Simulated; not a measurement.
# TiO₂: vibrational heat capacity

Anatase (TiO₂), tetragonal, space group I4₁/amd (No. 141), a = 3.740 Å and c = 9.459 Å. The phonons behind the curve were computed with LDA by linear response on a 4 × 4 × 4 mesh of wavevectors (a plane-wave cutoff of 420 eV and 12 × 12 × 12 k-points), at the computed lattice constants.

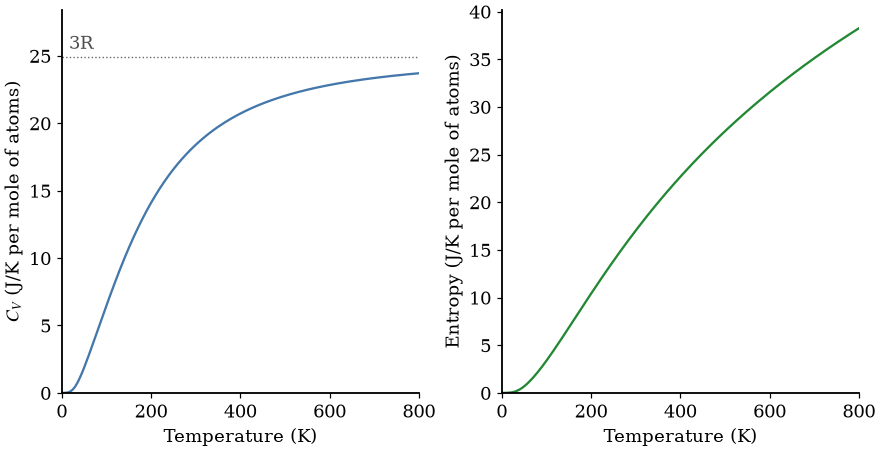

At 300 K the heat capacity is 18.4 J/K per mole of atoms, 74 % of the classical 3R = 24.9. Half of 3R is reached at 174 K and 90 % at 545 K. The highest phonon frequency is 865 cm⁻¹, which corresponds to 1245 K: far below that temperature the stiffest modes are hardly excited. The vibrational entropy at 300 K is 17.0 J/K per mole of atoms. All of this is harmonic, at constant volume.

The run (DFPT phonons, LDA, TiO2, 6 atoms, k-mesh 12×12×12, cutoff 420 eV, q-mesh 4×4×4) took 47 s on 1 × NVIDIA GB200 with 18 threads of Arm Neoverse V2, shared host.
